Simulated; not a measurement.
# Single-point calculation of GePdS3 (charge −1)

System: GePdS3 (C2/m, 10 atoms in the cell, total charge −1).
Method: DFT r2SCAN, scalar-relativistic, plane waves, PAW, no spin polarisation.

The structure derives from a Materials Project entry. Figures and captions count atoms from 1; the log counts them from 0 in places.

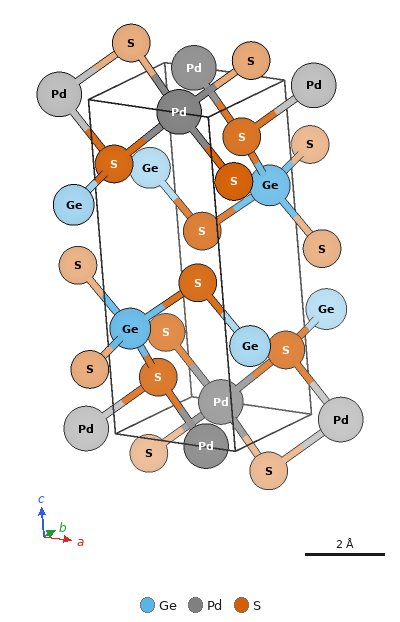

The input geometry (ball-and-stick view of the cell of the calculation, seen slightly off an axis; neighbours outside the cell are drawn fainter). An atom can appear more than once, as a periodic image.

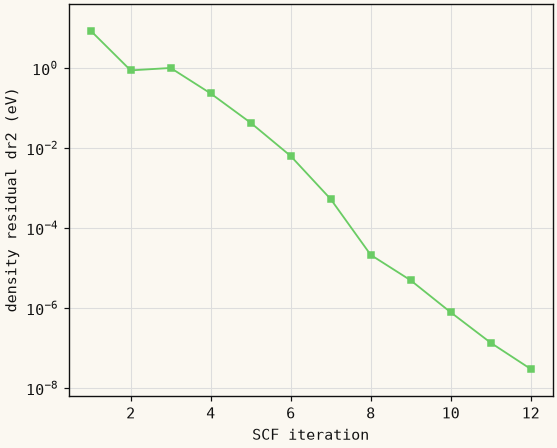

Convergence of the self-consistent field: density residual dr2 against the SCF iteration. The residual falls almost steadily, with no more than small rises.

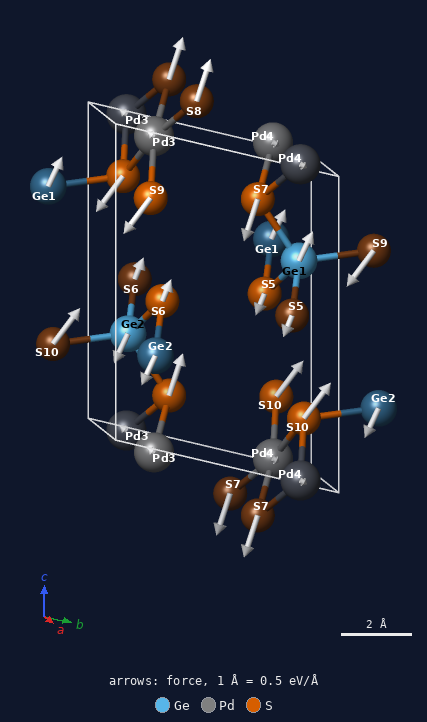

Forces on the atoms as white arrows (ball-and-stick view of the cell of the calculation, seen slightly off an axis; neighbours outside the cell are drawn fainter; atoms are numbered from 1 in the order of the input). The largest act on S7, S8, S9, S10 (0.65 eV/Å); Ge1, Ge2 (0.48 eV/Å); S5, S6 (0.34 eV/Å). The geometry is not a stationary point of this energy.

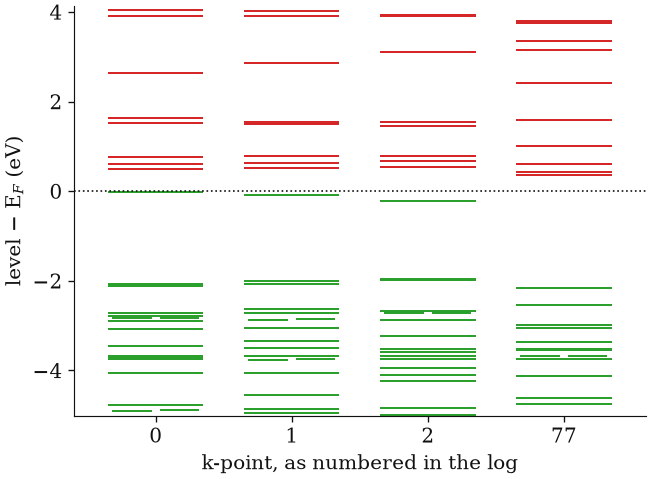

Kohn–Sham levels near the Fermi level (dotted) at the few k-points that the log prints; levels within 0.02 eV of each other stand side by side. The system is metallic on the full mesh.

The input and output of the run follow.

The input:
```yaml
crystal:
  lattice:
    - [0.0, -3.47151536, 0.0]
    - [-7.3803138509, 1.73575768, 0.0]
    - [2.7580715701, 0.0, -8.9038541931]
  atoms:
    - { symbol: Ge, position: [0.91589077, 0.83178154, 0.69929336] }
    - { symbol: Ge, position: [0.08410923, 0.16821846, 0.30070664] }
    - { symbol: Pd, position: [0.60997481, 0.21994962, 0.97085419] }
    - { symbol: Pd, position: [0.39002519, 0.78005038, 0.02914581] }
    - { symbol: S, position: [0.37246194, 0.74492388, 0.54363193] }
    - { symbol: S, position: [0.62753806, 0.25507612, 0.45636807] }
    - { symbol: S, position: [0.82891784, 0.65783568, 0.85952358] }
    - { symbol: S, position: [0.17108216, 0.34216432, 0.14047642] }
    - { symbol: S, position: [0.0738556, 0.1477112, 0.79497942] }
    - { symbol: S, position: [0.9261444, 0.8522888, 0.20502058] }
total_charge: -1.0
basis:
  ecutwfc: 500
  fft_grid_basis: typed
kpoints:
  mp_grid: { grid: [8, 8, 4] }
hamiltonian:
  xc: r2scan
  pseudopotentials: { kind: paw }
scf:
  occupations: { method: gaussian, width: 0.05 }
output:
  forces: true
  stress: true
  eigenvalues: true
  bader: true
  write_density: true
  volumetric_format: npy
```

Run as:
```bash
dft run input.yaml --threads 2 --pin off --max-ram 4096MiB --backend cpu --events-out ev --progress --plain --runs-dir out
```

The program's output:
```
Engine: dft, aarch64-unknown-linux-gnu
Pseudopotentials: kind: paw
Pseudopotential: Ge, paw, valence charge 14, recommended cutoff 500 eV (meta_gga), Ge.paw
Pseudopotential: Pd, paw, valence charge 18, recommended cutoff 500 eV (meta_gga), Pd.paw
Pseudopotential: S, paw, valence charge 6, recommended cutoff 500 eV (meta_gga), S.paw
Functional definition: r2SCAN
  parameter k0 = 0.174
  parameter k1 = 0.065
  parameter a1 = 4.9479
  exchange = r2scan_x(k0 = k0, k1 = k1, a1 = a1)
  correlation = r2scan_c
Crystal: 10 atoms, lattice volume = 228.125 Å³
Basis set: ecut = 500 eV, 5803 PW (Γ), exchange–correlation on 108×240×288 points (64 copies of the dense FFT grid, shifted against one another)
Bands: 61, of which v1, the nominal top of the filled ones, is band 51 counted from 1 (50 counted from 0)
Symmetry: 4 space group operations
Space group: C2/m (ITA 12), of the structure as read, at distance tolerance 6.1e-5 Å
k-points: 78 of 256
Non-local potential: Ge, projectors of the file, l = 0: 2, l = 1: 2, l = 2: 3, l = 3: 1
Non-local potential: Pd, projectors of the file, l = 0: 2, l = 1: 2, l = 2: 2, l = 3: 1
Non-local potential: S, projectors of the file, l = 0: 2, l = 1: 2, l = 2: 2
PAW form: soft (Blöchl's): semilocal exchange-correlation on the pseudo side does not see the compensation charge
PAW frozen core: Ge, regenerated for the run's functional (the file was generated under x = pbe(κ = 0.804, μ = 0.2195149727645171), c = pbe(β = 0.06672455060314922))
PAW frozen core: Pd, regenerated for the run's functional (the file was generated under x = pbe(κ = 0.804, μ = 0.2195149727645171), c = pbe(β = 0.06672455060314922))
PAW frozen core: S, regenerated for the run's functional (the file was generated under x = pbe(κ = 0.804, μ = 0.2195149727645171), c = pbe(β = 0.06672455060314922))
PAW one-centre angular grid: Ge, 590 points (default); XC on 160 Gauss nodes
PAW one-centre angular grid: Pd, 590 points (default); XC on 160 Gauss nodes
PAW one-centre angular grid: S, 302 points (default); XC on 160 Gauss nodes
Initial density: superposition of atomic densities (neutral atoms scaled as one to the charged cell's electrons: chi_scale 0, normalization atom), corrected by the library's trained network
Initial wavefunctions: pseudopotential atomic-orbital guess
Functional: x = r2scan, c = r2scan; τ floored in thin density (d = 2e-4 eV/Å³)
SCF iter   1: F=—  HF=-28010.310632 eV  |F-HF|=—  |Δ(HF+E_count)|=         —  Δρ=4.33e-2  dr2=8.73e0  dr2_τ=2.95e-1  ethr=1.77e-3  ⟨swp⟩=6.7  Hψ=19284  notcnv=0  defer=26
preconditioner: auto → LDOS  [metal: Δε(μ)=0.002 eV  Ē_g=9.137 eV  σ=0.050 eV  W_gap=0.03  n_scr=52 (ndim 8)  ℏωp=19.8 eV  f_vac=0.093  D(μ)=7.12/eV (n_scr^D=52)  β→1.0]
SCF iter   2: F=—  HF=-28009.036540 eV  |F-HF|=—  |Δ(HF+E_count)|=    1.27e0  Δρ=2.65e-2  dr2=8.87e-1  dr2_τ=1.59e-1  ethr=1.77e-3  ⟨swp⟩=3.1  Hψ=10422  notcnv=0  defer=325
SCF iter   3: F=—  HF=-28009.131364 eV  |F-HF|=—  |Δ(HF+E_count)|=   9.48e-2  Δρ=1.64e-2  dr2=1.02e0  dr2_τ=2.38e-2  ethr=8.78e-4  ⟨swp⟩=3.0  Hψ=10113  notcnv=0  defer=292
SCF iter   4: F=—  HF=-28008.982516 eV  |F-HF|=—  |Δ(HF+E_count)|=   1.49e-1  Δρ=8.56e-3  dr2=2.35e-1  dr2_τ=5.96e-3  ethr=8.78e-4  ⟨swp⟩=3.0  Hψ=7221  notcnv=0  defer=292
SCF iter   5: F=—  HF=-28008.955682 eV  |F-HF|=—  |Δ(HF+E_count)|=   2.68e-2  Δρ=4.04e-3  dr2=4.34e-2  dr2_τ=1.23e-3  ethr=2.33e-4  ⟨swp⟩=2.3  Hψ=6473  notcnv=0  defer=289
SCF iter   6: F=—  HF=-28008.951582 eV  |F-HF|=—  |Δ(HF+E_count)|=   4.10e-3  Δρ=1.49e-3  dr2=6.41e-3  dr2_τ=1.52e-4  ethr=4.29e-5  ⟨swp⟩=2.0  Hψ=6725  notcnv=0  defer=288
SCF iter   7: F=—  HF=-28008.950661 eV  |F-HF|=—  |Δ(HF+E_count)|=   9.21e-4  Δρ=4.13e-4  dr2=5.36e-4  dr2_τ=1.42e-5  ethr=6.35e-6  ⟨swp⟩=2.1  Hψ=7780  notcnv=0  defer=284
SCF iter   8: F=—  HF=-28008.950666 eV  |F-HF|=—  |Δ(HF+E_count)|=   5.28e-6  Δρ=9.85e-5  dr2=2.16e-5  dr2_τ=9.09e-7  ethr=5.31e-7  ⟨swp⟩=2.0  Hψ=7801  notcnv=0  defer=284
SCF iter   9: F=—  HF=-28008.950667 eV  |F-HF|=—  |Δ(HF+E_count)|=   7.30e-7  Δρ=3.89e-5  dr2=4.99e-6  dr2_τ=1.71e-7  ethr=2.14e-8  ⟨swp⟩=2.0  Hψ=7859  notcnv=0  defer=284
SCF iter  10: F=—  HF=-28008.950668 eV  |F-HF|=—  |Δ(HF+E_count)|=   6.71e-7  Δρ=1.37e-5  dr2=7.92e-7  dr2_τ=1.78e-8  ethr=4.94e-9  ⟨swp⟩=2.0  Hψ=7799  notcnv=0  defer=284
SCF iter  11: F=—  HF=-28008.950668 eV  |F-HF|=—  |Δ(HF+E_count)|=   4.03e-8  Δρ=4.48e-6  dr2=1.37e-7  dr2_τ=1.15e-9  ethr=7.85e-10  ⟨swp⟩=2.0  Hψ=7770  notcnv=0  defer=284
SCF iter  12: F=-28008.950668 eV  HF=-28008.950668 eV  |F-HF|=2.35e-8  |Δ(HF+E_count)|=   6.73e-9  Δρ=2.27e-6  dr2=3.03e-8  dr2_τ=4.81e-10  ethr=9.90e-11  ⟨swp⟩=12.6  Hψ=19100  notcnv=0
SCF 1 converged in 12 iterations: F = -28008.950668 eV  dr2 = 3.03e-8
  greatest PAW one-centre occupation: 1.003 electrons in one spin orbital (limit 2), on the Pd atom at site 3 (counted from 0), in its partial waves of l = 0
SCF converged after 12 iterations
Free energy (F): -28008.950668 eV
Harris-Foulkes:  -28008.950668 eV  (|F-HF|=2.35e-8)
Internal energy: -28008.941789 eV  (E = F + TS)
E sigma→0 (E₀):  -28008.946228 eV
Entropy (-TS):   -0.008879 eV (-0.888 meV/atom)
Fermi energy:    7.828677 eV
--- Per-component energies (eV) ---
  E_band       = -1189.770322
  E_kinetic    = 1905.838974
  E_local      = -14842.375873  (includes V_loc(G=0)·N_el)
  E_nonlocal   = 1452.371911
  E_hartree    = 6394.086220
  E_xc         = -1016.278566
  E_vxc        = -1179.565287  (∫ρ·V_xc dr)
  E_paw        = -15274.228641  (= ΣΔE_a)
  E_vpaw       = -1384.343675  (= ΣTr[D̂ρ^β])
  E_aug_tail   = 0.000258  (compensation charges beyond the density's cutoff)
  E_vtau       = 70.123744  (kinetic-family band-sum trace: ∫τ·v_τ [+ j·A + Jᵃ·Aᵃ] dr)
  E_ewald      = -6624.621767
  E_core_change = -3.734305  (= ΣΔE_core)
  E_smearing   = -0.008879  (= −TS)
  E_closure    = 0.000000  (closes the sum)
  E_deformation_potential = -12.020800  (in the stress; not in F)
  Σ components = -28008.950668   (vs F -28008.950668, Δ=0.00e0)
--- Forces (eV/Å), atoms counted from 1 ---
  atom   1  Ge    -0.07207367     0.00000000    -0.47339271
  atom   2  Ge     0.07207367    -0.00000000     0.47339271
  atom   3  Pd     0.11060053     0.00000000    -0.02851562
  atom   4  Pd    -0.11060053    -0.00000000     0.02851562
  atom   5  S      0.03312883    -0.00000000     0.34187485
  atom   6  S     -0.03312883     0.00000000    -0.34187485
  atom   7  S      0.01456199    -0.00000000     0.64983156
  atom   8  S     -0.01456199     0.00000000    -0.64983156
  atom   9  S      0.23452126    -0.00000000     0.61093373
  atom  10  S     -0.23452126     0.00000000    -0.61093373
  max |Σ_I F_I| component: 0.00e0 eV/Å
--- Stress (GPa, compression-positive) ---
       -1.150615       0.000000       0.564619
        0.000000       3.473515      -0.000000
        0.564617      -0.000000       3.017742
  P = ⅓ Tr σ = 1.7802 GPa (17.802 kbar)
--- Band table (eV; the first three rows and the last of 78) ---
  k-point 0: bands = ["-80.0383", "-80.0380", "-45.1763", "-45.1759", "-45.1092", "-45.1087", "-44.5882", "-44.5805", "-19.7373", "-19.7372", "-19.7372", "-19.7372", "-19.7047", "-19.7045", "-19.6774", "-19.6773", "-19.6517", "-19.6516", "-9.2976", "-8.9515", "-7.7590", "-7.6054", "-7.0080", "-6.9329", "-1.9315", "-1.1179", "0.0427", "1.0372", "1.1711", "1.2882", "1.3646", "2.0865", "2.7647", "2.7677", "2.9310", "2.9459", "3.0579", "3.7735", "4.0853", "4.1156", "4.1556", "4.3754", "4.7619", "4.9322", "4.9943", "4.9964", "5.0529", "5.1192", "5.7242", "5.7477", "7.8197", "8.3180", "8.4321", "8.5950", "9.3488", "9.4654", "10.4576", "11.7379", "11.8636", "12.0795", "12.3908"]
  k-point 1: bands = ["-80.0383", "-80.0380", "-45.1763", "-45.1759", "-45.1092", "-45.1087", "-44.5882", "-44.5805", "-19.7373", "-19.7372", "-19.7372", "-19.7372", "-19.7047", "-19.7045", "-19.6774", "-19.6773", "-19.6517", "-19.6516", "-9.2539", "-9.0098", "-7.7633", "-7.6071", "-6.9840", "-6.9242", "-1.8970", "-1.2404", "-0.0394", "1.0916", "1.1692", "1.2884", "1.5152", "2.2630", "2.6325", "2.7541", "2.8722", "2.9731", "3.2887", "3.7821", "4.0706", "4.0848", "4.1537", "4.3408", "4.4875", "4.7694", "4.9562", "4.9704", "5.1197", "5.1970", "5.7614", "5.8192", "7.7403", "8.3447", "8.4512", "8.6039", "9.3355", "9.3796", "10.6981", "11.7280", "11.8412", "12.0547", "12.4767"]
  k-point 2: bands = ["-80.0383", "-80.0380", "-45.1763", "-45.1759", "-45.1092", "-45.1087", "-44.5882", "-44.5805", "-19.7373", "-19.7372", "-19.7372", "-19.7372", "-19.7048", "-19.7045", "-19.6774", "-19.6773", "-19.6517", "-19.6517", "-9.1533", "-9.1249", "-7.7647", "-7.6125", "-6.9512", "-6.9238", "-1.8495", "-1.3683", "-0.1099", "1.1264", "1.1674", "1.2885", "1.6745", "2.4876", "2.5207", "2.7441", "2.8449", "2.9966", "3.5924", "3.7296", "3.8887", "4.0849", "4.1514", "4.2395", "4.3131", "4.5924", "4.9496", "5.1124", "5.1169", "5.1512", "5.8403", "5.8627", "7.6105", "8.3793", "8.4948", "8.6043", "9.2839", "9.3676", "10.9325", "11.7289", "11.7691", "12.0190", "12.6457"]
  k-point 77: bands = ["-80.0375", "-80.0372", "-45.1966", "-45.1961", "-45.1065", "-45.1060", "-44.5866", "-44.5794", "-19.7613", "-19.7613", "-19.7032", "-19.7032", "-19.7013", "-19.7013", "-19.6742", "-19.6741", "-19.6604", "-19.6604", "-7.7006", "-7.6687", "-7.0773", "-7.0260", "-6.9828", "-6.9353", "-3.1255", "-3.0512", "0.2581", "0.7541", "0.8851", "1.1673", "1.3855", "1.4611", "1.4939", "2.3812", "2.6222", "2.6960", "2.8132", "3.0809", "3.2145", "3.6976", "4.0946", "4.1546", "4.1573", "4.2783", "4.3121", "4.4711", "4.7714", "4.8353", "5.2793", "5.6664", "8.1966", "8.2575", "8.4296", "8.8340", "9.4155", "10.2375", "10.9900", "11.1758", "11.5738", "11.6345", "12.0198"]
--- Bader charges: 10 sites ---
  site symbol  charge [e]  shift [e]
     0     Ge      1.3229     0.0059
     1     Ge      1.3229     0.0059
     2     Pd      0.2732     0.0103
     3     Pd      0.2732     0.0103
     4      S     -0.8076     0.0033
     5      S     -0.8076     0.0033
     6      S     -0.6494     0.0040
     7      S     -0.6494     0.0040
     8      S     -0.6391     0.0037
     9      S     -0.6391     0.0037
  estimated error of the sums over rays = 3.0e-4 e
```

Summary:

```tsv
quantity	value
outcome	converged
space group (tolerance 0.01 Å)	C2/m (12)
electrons treated	101
free energy	−28008.9507 eV
Fermi energy	7.829 eV
gap on the k-point mesh	none (metallic)
pressure	1.78 GPa
largest force (length of the vector)	0.654 eV/Å
hardware	2 threads of Arm Neoverse N1, 98 GiB of memory available, shared host
wall time	4.2 min (CPU time 8.2 min)
peak memory	1.5 GiB
```

Remarks:

The cell is charged and computed with a neutralising background, so its energy and pressure depend on the cell and aren't those of a real crystal. The cell holds an odd number of electrons but the run has no spin polarisation, so a band is left half filled.
